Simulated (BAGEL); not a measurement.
**C3H6S (propylene sulfide): HF/3-21G (density fitting with cc-pvqz-jkfit)**

Aim: the vertical ionisation energy of C3H6S (propylene sulfide) at HF/3-21G (density fitting with cc-pvqz-jkfit), from 2 runs. 

The calculation is run with BAGEL 1.2.2.

2 further runs of the same task are left out: 2 set aside as unsound or not needed. Runs told in other sessions of the task aren't counted.

**Measured values to compare with.**

NIST CCCBDB quotes, for the gas: dipole moment 1.95 D.

The runs below are set against these values where they give the same quantity.

## (1) The system as given

C3H6S: 10 atoms, total charge 0, spin state singlet. As SMILES, `CC1CS1`. The shape is that of a PBE0-D4/def2-TZVP optimisation.

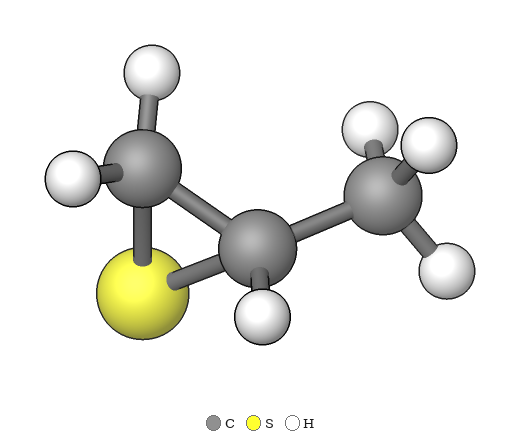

The structure, seen from a chosen angle (carbon grey, sulfur yellow, hydrogen white).

## (2) The energy at HF/3-21G (density fitting with cc-pvqz-jkfit)

input.json reads:

```json
{ "bagel" : [

{
  "title" : "molecule",
  "basis" : "3-21g",
  "df_basis" : "cc-pvqz-jkfit",
  "angstrom" : true,
  "geometry" : [
    { "atom" : "C", "xyz" : [      -0.771860,       0.975470,       0.157190 ] },
    { "atom" : "C", "xyz" : [       0.084710,      -0.040410,      -0.537730 ] },
    { "atom" : "C", "xyz" : [       0.907840,      -0.984260,       0.246900 ] },
    { "atom" : "S", "xyz" : [      -0.485520,      -1.759240,      -0.597550 ] },
    { "atom" : "H", "xyz" : [      -1.605710,       1.286790,      -0.474650 ] },
    { "atom" : "H", "xyz" : [      -1.181030,       0.564280,       1.081900 ] },
    { "atom" : "H", "xyz" : [      -0.181470,       1.864830,       0.400890 ] },
    { "atom" : "H", "xyz" : [       0.518080,       0.286930,      -1.478850 ] },
    { "atom" : "H", "xyz" : [       0.825740,      -0.939040,       1.328110 ] },
    { "atom" : "H", "xyz" : [       1.889220,      -1.255360,      -0.126220 ] }
  ]
},

{
  "title" : "hf"
},

{
  "title" : "print",
  "file" : "orbitals.molden",
  "orbitals" : true
}

]}
```

Run with:

```console
$ BAGEL_NUM_THREADS=1 BAGEL input.json > input.out
```

What it wrote:

```text
* using 1 threads per process

  ===============================================================
  ===============================================================

  *** Geometry ***

  { "atom" : "C", "xyz" : [     -1.458604,      1.843371,      0.297046 ] },
  { "atom" : "C", "xyz" : [      0.160079,     -0.076364,     -1.016162 ] },
  { "atom" : "C", "xyz" : [      1.715569,     -1.859982,      0.466573 ] },
  { "atom" : "S", "xyz" : [     -0.917500,     -3.324482,     -1.129206 ] },
  { "atom" : "H", "xyz" : [     -3.034352,      2.431681,     -0.896959 ] },
  { "atom" : "H", "xyz" : [     -2.231823,      1.066335,      2.044495 ] },
  { "atom" : "H", "xyz" : [     -0.342929,      3.524018,      0.757572 ] },
  { "atom" : "H", "xyz" : [      0.979029,      0.542219,     -2.794621 ] },
  { "atom" : "H", "xyz" : [      1.560422,     -1.774528,      2.509764 ] },
  { "atom" : "H", "xyz" : [      3.570108,     -2.372287,     -0.238521 ] },

  Number of auxiliary basis functions:      772

  Since a DF basis is specified, we compute 2- and 3-index integrals:
    o Being stored without compression. Storage requirement is 0.017 GB

  Number of basis functions:       52
  Number of electrons      :       40

    * METHOD: MOLECULE                             0.71

  *** RHF ***

  === Nuclear Repulsion ===
   161.0009489391

      * DIIS with orbital gradients will be used.

  === RHF iteration (3-21g) ===
      0       -511.92198949          0.01398859           0.08
      1       -511.97095909          0.00346926           0.07
      2       -511.97428041          0.00124775           0.07
      3       -511.97471084          0.00020316           0.07
      4       -511.97472590          0.00006057           0.07
      5       -511.97472836          0.00001586           0.07
      6       -511.97472859          0.00000549           0.07
      7       -511.97472862          0.00000223           0.07
      8       -511.97472863          0.00000041           0.07
      9       -511.97472863          0.00000017           0.07
     10       -511.97472863          0.00000006           0.07
     11       -511.97472863          0.00000002           0.07
     12       -511.97472863          0.00000001           0.07
     13       -511.97472863          0.00000000           0.07
    * SCF iteration converged.

    * Permanent dipole moment:
           (   -0.493573,    -0.795170,    -0.268580) a.u.

    * METHOD: HF                                   1.16

    * METHOD: PRINT                                0.01

  ===============================================================
```

It took 2.2 s on 1 thread of Intel Xeon Platinum 8259CL at 2.50GHz (Skylake/Cascade Lake), shared host; peak memory 0.11 GiB.

## (3) The doublet cation

input.json reads:

```json
{ "bagel" : [

{
  "title" : "molecule",
  "basis" : "3-21g",
  "df_basis" : "cc-pvqz-jkfit",
  "angstrom" : true,
  "geometry" : [
    { "atom" : "C", "xyz" : [   -0.771860,    0.975470,    0.157190 ] },
    { "atom" : "C", "xyz" : [    0.084710,   -0.040410,   -0.537730 ] },
    { "atom" : "C", "xyz" : [    0.907840,   -0.984260,    0.246900 ] },
    { "atom" : "S", "xyz" : [   -0.485520,   -1.759240,   -0.597550 ] },
    { "atom" : "H", "xyz" : [   -1.605710,    1.286790,   -0.474650 ] },
    { "atom" : "H", "xyz" : [   -1.181030,    0.564280,    1.081900 ] },
    { "atom" : "H", "xyz" : [   -0.181470,    1.864830,    0.400890 ] },
    { "atom" : "H", "xyz" : [    0.518080,    0.286930,   -1.478850 ] },
    { "atom" : "H", "xyz" : [    0.825740,   -0.939040,    1.328110 ] },
    { "atom" : "H", "xyz" : [    1.889220,   -1.255360,   -0.126220 ] }
  ]
},
{ "title" : "uhf", "charge" : 1, "nopen" : 1 },
{ "title" : "print", "file" : "orbitals.molden", "orbitals" : true }

]}
```

Run with:

```console
$ BAGEL_NUM_THREADS=1 BAGEL input.json > input.out
```

What it wrote:

```text
* using 1 threads per process

  ===============================================================
  ===============================================================

  *** Geometry ***

  { "atom" : "C", "xyz" : [     -1.458604,      1.843371,      0.297046 ] },
  { "atom" : "C", "xyz" : [      0.160079,     -0.076364,     -1.016162 ] },
  { "atom" : "C", "xyz" : [      1.715569,     -1.859982,      0.466573 ] },
  { "atom" : "S", "xyz" : [     -0.917500,     -3.324482,     -1.129206 ] },
  { "atom" : "H", "xyz" : [     -3.034352,      2.431681,     -0.896959 ] },
  { "atom" : "H", "xyz" : [     -2.231823,      1.066335,      2.044495 ] },
  { "atom" : "H", "xyz" : [     -0.342929,      3.524018,      0.757572 ] },
  { "atom" : "H", "xyz" : [      0.979029,      0.542219,     -2.794621 ] },
  { "atom" : "H", "xyz" : [      1.560422,     -1.774528,      2.509764 ] },
  { "atom" : "H", "xyz" : [      3.570108,     -2.372287,     -0.238521 ] },

  Number of auxiliary basis functions:      772

  Since a DF basis is specified, we compute 2- and 3-index integrals:
    o Being stored without compression. Storage requirement is 0.017 GB

  Number of basis functions:       52
  Number of electrons      :       40

    * METHOD: MOLECULE                             0.72

  *** Open-shell HF ***

  === Nuclear Repulsion ===
   161.0009489391

      * DIIS with orbital gradients will be used.

  === UHF iteration (3-21g) ===
      0       -511.59757056          0.02928137           0.15
      1       -511.67305591          0.00858410           0.15
      2       -511.68018661          0.00327038           0.15
      3       -511.68128809          0.00110615           0.15
      4       -511.68159131          0.00026202           0.15
      5       -511.68165354          0.00010554           0.14
      6       -511.68168887          0.00004337           0.15
      7       -511.68170630          0.00002811           0.16
      8       -511.68171806          0.00001543           0.15
      9       -511.68172256          0.00000336           0.15
     10       -511.68172269          0.00000153           0.15
     11       -511.68172270          0.00000098           0.15
     12       -511.68172271          0.00000057           0.15
     13       -511.68172271          0.00000026           0.15
     14       -511.68172271          0.00000011           0.15
     15       -511.68172271          0.00000005           0.15
     16       -511.68172271          0.00000002           0.15
     17       -511.68172271          0.00000001           0.15
    * SCF iteration converged.

    * S^2 (UHF) is 0.7620

    * Permanent dipole moment:
           (   -0.491187,     0.042158,    -0.013978) a.u.

    * METHOD: UHF                                  2.85

    * METHOD: PRINT                                0.01

  ===============================================================
```

Wall time 3.9 s (1 thread of Intel Xeon Platinum 8259CL at 2.50GHz (Skylake/Cascade Lake), shared host); peak memory 0.11 GiB.

## (4) Outcome

Level: HF/3-21G (density fitting with cc-pvqz-jkfit).

| quantity | value |
| --- | --- |
| singlet C3H6S: total energy | -511.97473 Eh |
| singlet C3H6S: dipole moment | 2.47 D |
| singlet C3H6S: HOMO energy | -9.42 eV |
| singlet C3H6S: LUMO energy | 4.72 eV |
| singlet C3H6S: HOMO–LUMO gap | 14.14 eV |
| doublet cation: total energy | -511.68172 Eh |
| doublet cation: ⟨S²⟩ | 0.762 |
| vertical ionisation energy (to the doublet cation) | 7.973 eV |

**Reading.** Removing an electron at fixed nuclei costs 7.97 eV (769 kJ/mol). The negative HOMO energy of the first species, 9.42 eV, lies 1.45 eV above that difference. At HF/3-21G: The measured dipole moment is 1.95 D (NIST CCCBDB); the computed value is 0.52 D (27 %) too high.
